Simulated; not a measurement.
Single-point calculation, with input and output: EuCu3Pd2 (part 1 of 2)

System: EuCu3Pd2 (P6/mmm, 6 atoms in the cell).
Method: DFT PBEsol, scalar-relativistic, plane waves, PAW, spin-polarised.

The structure derives from a Materials Project entry. Figures and captions count atoms from 1; the log counts them from 0 in places.

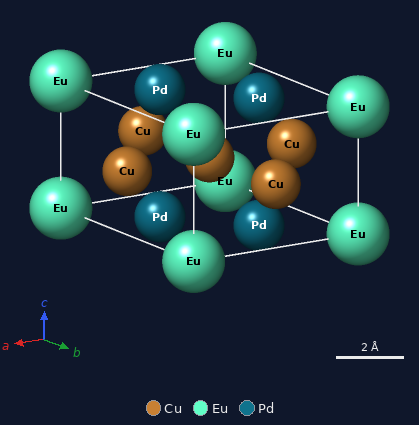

**Figure 1.** The structure (spheres-only view of the cell of the calculation, seen at an oblique angle). An atom can appear more than once, as a periodic image.

**The input**
```yaml
crystal:
  lattice:
    - [5.22545058, 0.0, 0.0]
    - [-2.61272529, 4.52537295, 0.0]
    - [0.0, 0.0, 4.31745927]
  atoms:
    - { symbol: Cu, position: [0.5, 0.5, 0.5] }
    - { symbol: Cu, position: [0.5, 0.0, 0.5] }
    - { symbol: Cu, position: [0.0, 0.5, 0.5] }
    - { symbol: Eu, position: [0.0, 0.0, 0.0], spin: 7.0 }
    - { symbol: Pd, position: [0.6666666667, 0.3333333333, 0.0] }
    - { symbol: Pd, position: [0.3333333333, 0.6666666667, 0.0] }
basis:
  ecutwfc: 420
kpoints:
  mp_grid: { grid: [6, 6, 4] }
hamiltonian:
  xc: pbesol
scf:
  occupations: { method: gaussian, width: 0.1 }
  lower_state_search: "off"
output:
  forces: true
  stress: true
  eigenvalues: true
  populations: true
  hubbard: { sites: [{ species: Eu, l: f }] }
magnetization:
  spin_polarized: true
```

Hardware: 8 threads of AMD EPYC (Zen 5), 32 GiB of memory available, shared host.

Launch command:
```bash
dft run input.yaml --threads 8 --pin off --max-ram 14336MiB --backend cpu --events-out ev --progress --plain --runs-dir out
```

**Output**
```
Eu: projections on atomic orbitals take those of the free atom [Kr 4d10] 4f7 5s2 5p6 5d0 6s2, of charge +0.00 (hamiltonian.pseudopotentials.projection_atoms); the dataset's partial waves leave at most 1.0e-3 of an orbital's norm unspanned inside its sphere
Engine: dft, x86_64-unknown-linux-gnu
Pseudopotentials: kind: paw
Pseudopotential: Cu, paw, valence charge 19, recommended cutoff 420 eV (normal), Cu.paw
Pseudopotential: Eu, paw, valence charge 17, recommended cutoff 420 eV (normal), Eu.paw
Pseudopotential: Pd, paw, valence charge 18, recommended cutoff 420 eV (normal), Pd.paw
Functional definition: PBEsol
  exchange = pbesol_x
  correlation = pbesol_c
Crystal: 6 atoms, lattice volume = 102.095 Å³
Basis set: ecut = 420 eV, 2001 PW (Γ), exchange–correlation on 72×72×60 points (8 copies of the dense FFT grid, shifted against one another)
Bands: 71, of which v1, the nominal top of the filled ones, is band 55 counted from 1 (54 counted from 0)
Symmetry: 24 space group operations
Space group: P6/mmm (ITA 191), of the structure as read, at distance tolerance 4.7e-5 Å
Magnetic group: BNS 191.233 (UNI 1463), of the structure as read, at distance tolerance 4.7e-5 Å
k-points: 21 of 144
Non-local potential: Cu, projectors of the file, l = 0: 3, l = 1: 2, l = 2: 3, l = 3: 1
Non-local potential: Eu, projectors of the file, l = 0: 3, l = 1: 2, l = 2: 2, l = 3: 3
Non-local potential: Pd, projectors of the file, l = 0: 2, l = 1: 2, l = 2: 2, l = 3: 1
PAW form: soft (Blöchl's): semilocal exchange-correlation on the pseudo side does not see the compensation charge
PAW frozen core: Cu, regenerated for the run's functional, and the local potential with it (the file was generated under x = pbe(κ = 0.804, μ = 0.2195149727645171), c = pbe(β = 0.06672455060314922))
PAW frozen core: Eu, regenerated for the run's functional, and the local potential with it (the file was generated under x = pbe(κ = 0.804, μ = 0.2195149727645171), c = pbe(β = 0.06672455060314922))
PAW frozen core: Pd, regenerated for the run's functional, and the local potential with it (the file was generated under x = pbe(κ = 0.804, μ = 0.2195149727645171), c = pbe(β = 0.06672455060314922))
PAW one-centre angular grid: Cu, 590 points (default); XC on 64 Gauss nodes
PAW one-centre angular grid: Eu, 590 points (default); XC on 64 Gauss nodes
PAW one-centre angular grid: Pd, 590 points (default); XC on 64 Gauss nodes
Initial density: superposition of atomic densities (chi_scale 0.1, normalization cell)
Starting moments: Σ|m| = 7 μB on 1 of 6 sites
Initial wavefunctions: pseudopotential atomic-orbital guess
Functional: x = pbesol(κ = 0.804, μ = 0.12345679012345678), c = pbesol(β = 0.046)
SCF iter   1: F=—  HF=-42256.876060 eV  |F-HF|=—  |Δ(HF+E_count)|=         —  Δρ=4.33e-1 (↑2.97e-1 ↓4.33e-1)  dr2=6.32e2  dr2_m=9.97e0  M=2.321 μB ∫|m|=2.423 μB  β_m=0.30  ethr=3.10e-3  ⟨swp⟩=5.9  Hψ=9871  notcnv=0  defer=12
preconditioner: auto → Kerker (q_TF=auto, 2.762 Å⁻¹)  [metal: Δε(μ)=0.008 eV  Ē_g=7.299 eV  σ=0.100 eV  W_gap=0.05  n_scr=26 (ndim 8)  ℏωp=30.3 eV  f_vac=0.000  D(μ)=20.01/eV (n_scr^D=356)]
spin=Collinear: Kerker preconditioning applied to the charge; magnetization (m = ρ↑ − ρ↓) channel mixes plain (no charge-response kernel on spin).
SCF iter   2: F=—  HF=-42350.102347 eV  |F-HF|=—  |Δ(HF+E_count)|=    9.32e1  Δρ=4.85e-1 (↑4.85e-1 ↓2.69e-1)  dr2=5.88e2  dr2_m=1.39e1  M=0.329 μB ∫|m|=0.458 μB  β_m=0.30  ethr=3.10e-3  ⟨swp⟩=6.0  Hψ=8638  notcnv=0  defer=271
SCF iter   3: F=—  HF=-42266.154473 eV  |F-HF|=—  |Δ(HF+E_count)|=    8.39e1  Δρ=3.94e-1 (↑3.94e-1 ↓2.41e-1)  dr2=4.25e2  dr2_m=6.65e0  M=0.246 μB ∫|m|=0.437 μB  β_m=0.30  ethr=3.10e-3  ⟨swp⟩=4.3  Hψ=6777  notcnv=0  defer=351
SCF iter   4: F=—  HF=-44000.743554 eV  |F-HF|=—  |Δ(HF+E_count)|=    1.73e3  Δρ=1.13e0 (↑1.09e0 ↓1.13e0)  dr2=6.01e3  dr2_m=1.28e0  M=0.069 μB ∫|m|=0.227 μB  β_m=0.30  ethr=3.10e-3  ⟨swp⟩=12.0  Hψ=23760  notcnv=0  defer=290
SCF iter   5: F=—  HF=-42649.717309 eV  |F-HF|=—  |Δ(HF+E_count)|=    1.35e3  Δρ=6.96e-1 (↑6.77e-1 ↓6.96e-1)  dr2=2.60e3  dr2_m=2.43e-1  M=0.421 μB ∫|m|=0.468 μB  β_m=0.30  ethr=3.10e-3  ⟨swp⟩=10.1  Hψ=17600  notcnv=1  defer=201
SCF iter   6: F=—  HF=-42499.159962 eV  |F-HF|=—  |Δ(HF+E_count)|=    1.51e2  Δρ=5.90e-1 (↑5.82e-1 ↓5.90e-1)  dr2=1.50e3  dr2_m=6.01e-2  M=0.269 μB ∫|m|=0.386 μB  β_m=0.30  ethr=3.10e-3  ⟨swp⟩=5.4  Hψ=8986  notcnv=0  defer=265
SCF iter   7: F=—  HF=-42252.599885 eV  |F-HF|=—  |Δ(HF+E_count)|=    2.47e2  Δρ=3.99e-1 (↑3.96e-1 ↓3.99e-1)  dr2=6.92e2  dr2_m=4.82e-2  M=0.109 μB ∫|m|=0.119 μB  β_m=0.30  ethr=3.10e-3  ⟨swp⟩=7.6  Hψ=10030  notcnv=0  defer=295
SCF iter   8: F=—  HF=-42307.532911 eV  |F-HF|=—  |Δ(HF+E_count)|=    5.49e1  Δρ=3.48e-1 (↑3.48e-1 ↓3.45e-1)  dr2=5.10e2  dr2_m=2.14e-2  M=0.044 μB ∫|m|=0.087 μB  β_m=0.30  ethr=3.10e-3  ⟨swp⟩=11.4  Hψ=10596  notcnv=0  defer=347
SCF iter   9: F=—  HF=-42239.622625 eV  |F-HF|=—  |Δ(HF+E_count)|=    6.79e1  Δρ=2.38e-1 (↑2.38e-1 ↓2.27e-1)  dr2=5.25e0  dr2_m=4.94e1  M=5.196 μB ∫|m|=5.198 μB  β_m=1.00  ethr=3.10e-3  ⟨swp⟩=6.8  Hψ=7747  notcnv=1  defer=365
SCF iter  10: F=—  HF=-42248.366940 eV  |F-HF|=—  |Δ(HF+E_count)|=    8.74e0  Δρ=5.97e-1 (↑2.04e-1 ↓5.97e-1)  dr2=6.93e2  dr2_m=3.93e1  M=0.229 μB ∫|m|=0.580 μB  β_m=0.30  ethr=3.10e-3  ⟨swp⟩=5.2  Hψ=7031  notcnv=0  defer=208
SCF iter  11: F=—  HF=-42254.900708 eV  |F-HF|=—  |Δ(HF+E_count)|=    6.53e0  Δρ=4.20e-1 (↑4.20e-1 ↓1.88e-1)  dr2=4.00e2  dr2_m=1.34e1  M=0.180 μB ∫|m|=0.313 μB  β_m=0.30  ethr=3.10e-3  ⟨swp⟩=6.0  Hψ=6643  notcnv=0  defer=244
SCF iter  12: F=—  HF=-42262.288797 eV  |F-HF|=—  |Δ(HF+E_count)|=    7.39e0  Δρ=4.90e-1 (↑3.21e-1 ↓4.90e-1)  dr2=7.12e2  dr2_m=7.06e0  M=0.105 μB ∫|m|=0.217 μB  β_m=0.30  ethr=3.10e-3  ⟨swp⟩=4.2  Hψ=7281  notcnv=0  defer=370
SCF iter  13: F=—  HF=-42242.427986 eV  |F-HF|=—  |Δ(HF+E_count)|=    1.99e1  Δρ=2.33e-1 (↑4.64e-2 ↓2.33e-1)  dr2=7.71e1  dr2_m=1.08e1  M=3.723 μB ∫|m|=3.726 μB  β_m=1.00  ethr=3.10e-3  ⟨swp⟩=4.7  Hψ=6088  notcnv=0  defer=310
SCF iter  14: F=—  HF=-42238.683217 eV  |F-HF|=—  |Δ(HF+E_count)|=    3.74e0  Δρ=1.40e-1 (↑3.86e-2 ↓1.40e-1)  dr2=3.06e1  dr2_m=3.76e0  M=5.142 μB ∫|m|=5.160 μB  β_m=1.00  ethr=3.10e-3  ⟨swp⟩=3.3  Hψ=5567  notcnv=0  defer=229
SCF iter  15: F=—  HF=-42238.426902 eV  |F-HF|=—  |Δ(HF+E_count)|=   2.56e-1  Δρ=7.86e-2 (↑4.77e-2 ↓7.86e-2)  dr2=4.61e0  dr2_m=3.09e0  M=6.150 μB ∫|m|=6.280 μB  β_m=0.30  ethr=3.10e-3  ⟨swp⟩=2.0  Hψ=3759  notcnv=0  defer=232
Mixer restart at iter 15: flushing history
spin-set hold released at iteration 15 (site moments' squared step at or under half its running peak, from the soft ceiling on): the magnetisation degrees of freedom join the quasi-Newton model from the next iteration; the mixer history was flushed
SCF iter  16: F=—  HF=-42242.749559 eV  |F-HF|=—  |Δ(HF+E_count)|=    4.32e0  Δρ=1.26e-1 (↑1.26e-1 ↓4.66e-2)  dr2=6.08e0  dr2_m=6.86e0  M=7.166 μB ∫|m|=7.172 μB  β_m=0.65  ethr=3.10e-3  ⟨swp⟩=3.5  Hψ=4923  notcnv=0  defer=239
SCF iter  17: F=—  HF=-42249.980600 eV  |F-HF|=—  |Δ(HF+E_count)|=    7.23e0  Δρ=3.63e-1 (↑3.63e-1 ↓4.19e-2)  dr2=1.57e2  dr2_m=2.83e1  M=3.180 μB ∫|m|=3.229 μB  β_m=0.40  ethr=3.10e-3  ⟨swp⟩=5.0  Hψ=6097  notcnv=0  defer=308  recentre
SCF iter  18: F=—  HF=-42246.944126 eV  |F-HF|=—  |Δ(HF+E_count)|=    3.04e0  Δρ=8.43e-2 (↑8.43e-2 ↓1.85e-2)  dr2=5.66e0  dr2_m=2.01e0  M=7.221 μB ∫|m|=7.224 μB  β_m=0.35  ethr=3.10e-3  ⟨swp⟩=4.7  Hψ=7530  notcnv=0  defer=238
SCF iter  19: F=—  HF=-42246.811824 eV  |F-HF|=—  |Δ(HF+E_count)|=   1.32e-1  Δρ=6.56e-2 (↑6.56e-2 ↓6.17e-3)  dr2=4.42e0  dr2_m=1.01e0  M=7.218 μB ∫|m|=7.223 μB  β_m=0.38  ethr=3.10e-3  ⟨swp⟩=2.6  Hψ=3743  notcnv=0  defer=270
SCF iter  20: F=—  HF=-42246.565971 eV  |F-HF|=—  |Δ(HF+E_count)|=   2.46e-1  Δρ=5.67e-2 (↑5.67e-2 ↓4.91e-3)  dr2=3.47e0  dr2_m=7.37e-1  M=7.213 μB ∫|m|=7.219 μB  β_m=0.65  ethr=3.10e-3  ⟨swp⟩=1.9  Hψ=3688  notcnv=0  defer=269
SCF iter  21: F=—  HF=-42246.283592 eV  |F-HF|=—  |Δ(HF+E_count)|=   2.82e-1  Δρ=4.62e-2 (↑4.62e-2 ↓2.79e-3)  dr2=2.33e0  dr2_m=5.01e-1  M=7.196 μB ∫|m|=7.210 μB  β_m=0.49  ethr=3.10e-3  ⟨swp⟩=2.5  Hψ=3147  notcnv=0  defer=269
SCF iter  22: F=—  HF=-42246.142815 eV  |F-HF|=—  |Δ(HF+E_count)|=   1.41e-1  Δρ=3.89e-2 (↑3.89e-2 ↓3.13e-3)  dr2=1.70e0  dr2_m=3.55e-1  M=7.160 μB ∫|m|=7.186 μB  β_m=0.32  ethr=2.12e-3  ⟨swp⟩=2.5  Hψ=3385  notcnv=0  defer=272
SCF iter  23: F=—  HF=-42245.968312 eV  |F-HF|=—  |Δ(HF+E_count)|=   1.75e-1  Δρ=2.00e-3 (↑1.93e-3 ↓2.00e-3)  dr2=5.24e-3  dr2_m=2.36e-3  M=6.677 μB ∫|m|=6.881 μB  β_m=0.48  ethr=1.54e-3  ⟨swp⟩=3.6  Hψ=3713  notcnv=0  defer=275
SCF iter  24: F=—  HF=-42245.978859 eV  |F-HF|=—  |Δ(HF+E_count)|=   1.05e-2  Δρ=1.34e-2 (↑1.34e-2 ↓1.64e-3)  dr2=2.07e-1  dr2_m=4.09e-2  M=6.580 μB ∫|m|=6.771 μB  β_m=0.48  ethr=4.77e-6  ⟨swp⟩=2.9  Hψ=5354  notcnv=0  defer=270
SCF iter  25: F=—  HF=-42245.980840 eV  |F-HF|=—  |Δ(HF+E_count)|=   1.98e-3  Δρ=1.54e-2 (↑1.54e-2 ↓1.09e-3)  dr2=2.71e-1  dr2_m=5.55e-2  M=6.852 μB ∫|m|=7.031 μB  β_m=0.74  ethr=4.77e-6  ⟨swp⟩=3.0  Hψ=4730  notcnv=0  defer=270
SCF iter  26: F=—  HF=-42245.970857 eV  |F-HF|=—  |Δ(HF+E_count)|=   9.98e-3  Δρ=1.98e-3 (↑1.98e-3 ↓5.75e-4)  dr2=5.12e-3  dr2_m=8.82e-4  M=6.680 μB ∫|m|=6.910 μB  β_m=0.72  ethr=4.77e-6  ⟨swp⟩=2.5  Hψ=4852  notcnv=0  defer=270
SCF iter  27: F=—  HF=-42245.970960 eV  |F-HF|=—  |Δ(HF+E_count)|=   1.04e-4  Δρ=2.65e-3 (↑2.65e-3 ↓4.79e-4)  dr2=8.50e-3  dr2_m=1.61e-3  M=6.638 μB ∫|m|=6.867 μB  β_m=0.58  ethr=4.66e-6  ⟨swp⟩=2.2  Hψ=3859  notcnv=0  defer=270
SCF iter  28: F=—  HF=-42245.971529 eV  |F-HF|=—  |Δ(HF+E_count)|=   5.69e-4  Δρ=4.59e-3 (↑4.59e-3 ↓3.71e-4)  dr2=2.36e-2  dr2_m=4.96e-3  M=6.623 μB ∫|m|=6.849 μB  β_m=0.56  ethr=4.66e-6  ⟨swp⟩=1.1  Hψ=2733  notcnv=0  defer=270  recentre
SCF iter  29: F=—  HF=-42245.970852 eV  |F-HF|=—  |Δ(HF+E_count)|=   6.77e-4  Δρ=2.47e-3 (↑2.47e-3 ↓1.26e-4)  dr2=6.89e-3  dr2_m=1.42e-3  M=6.684 μB ∫|m|=6.915 μB  β_m=0.40  ethr=4.66e-6  ⟨swp⟩=2.2  Hψ=4392  notcnv=0  defer=270
SCF iter  30: F=—  HF=-42245.970663 eV  |F-HF|=—  |Δ(HF+E_count)|=   1.89e-4  Δρ=1.28e-3 (↑1.28e-3 ↓4.89e-5)  dr2=1.87e-3  dr2_m=3.76e-4  M=6.671 μB ∫|m|=6.904 μB  β_m=0.50  ethr=4.66e-6  ⟨swp⟩=1.1  Hψ=2737  notcnv=0  defer=268
SCF iter  31: F=—  HF=-42245.970600 eV  |F-HF|=—  |Δ(HF+E_count)|=   6.30e-5  Δρ=3.07e-4 (↑3.07e-4 ↓3.90e-5)  dr2=1.06e-4  dr2_m=2.15e-5  M=6.661 μB ∫|m|=6.895 μB  β_m=0.36  ethr=1.70e-6  ⟨swp⟩=1.0  Hψ=2721  notcnv=0  defer=268
SCF iter  32: F=—  HF=-42245.970601 eV  |F-HF|=—  |Δ(HF+E_count)|=   1.35e-6  Δρ=2.61e-5 (↑2.61e-5 ↓1.20e-5)  dr2=8.96e-7  dr2_m=1.41e-7  M=6.658 μB ∫|m|=6.892 μB  β_m=0.41  ethr=9.68e-8  ⟨swp⟩=1.4  Hψ=2804  notcnv=0  defer=268
SCF iter  33: F=—  HF=-42245.970583 eV  |F-HF|=—  |Δ(HF+E_count)|=   1.75e-5  Δρ=2.76e-5 (↑2.76e-5 ↓8.59e-6)  dr2=1.59e-6  dr2_m=1.63e-7  M=6.657 μB ∫|m|=6.891 μB  β_m=0.41  ethr=8.15e-10  ⟨swp⟩=2.3  Hψ=4536  notcnv=0  defer=268
iter 34 met the thresholds in force, and the SCF goes on: an eigenvalue changes by 0.68 meV, over its tolerance of 0.50 meV (output.eigenvalues, Limitations)
SCF iter  34: F=-42245.970583 eV  HF=-42245.970583 eV  |F-HF|=4.28e-8  |Δ(HF+E_count)|=   6.51e-8  Δρ=5.63e-6 (↑5.63e-6 ↓4.17e-6)  dr2=9.32e-8  dr2_m=6.67e-9  M=6.658 μB ∫|m|=6.891 μB  β_m=0.45  ethr=9.09e-11  ⟨swp⟩=13.0  Hψ=18463  notcnv=0
SCF iter  35: F=-42245.970583 eV  HF=-42245.970583 eV  |F-HF|=9.50e-8  |Δ(HF+E_count)|=   6.85e-9  Δρ=1.04e-5 (↑1.04e-5 ↓1.94e-6)  dr2=1.05e-7  dr2_m=2.76e-8  M=6.658 μB ∫|m|=6.891 μB  β_m=0.73  ethr=8.47e-11  ⟨swp⟩=2.0  Hψ=3672  notcnv=0
SCF iter  36: F=-42245.970583 eV  HF=-42245.970583 eV  |F-HF|=1.62e-9  |Δ(HF+E_count)|=   4.56e-9  Δρ=1.20e-6 (↑1.20e-6 ↓8.22e-7)  dr2=2.56e-9  dr2_m=8.82e-11  M=6.658 μB ∫|m|=6.891 μB  ethr=8.47e-11  ⟨swp⟩=2.6  Hψ=8015  notcnv=0
SCF 1 converged in 36 iterations: F = -42245.970583 eV  dr2 = 2.56e-9
  greatest PAW one-centre occupation: 1.000 electrons in one spin orbital (limit 2), on the Eu atom at site 3 (counted from 0), in its partial waves of l = 0
```

The PBEsol single point behind this (6 atoms in its input) took 3.9 s of wall time on 8 threads of AMD EPYC 9R45 (Zen 5). The machine was shared, and the program was a development build.
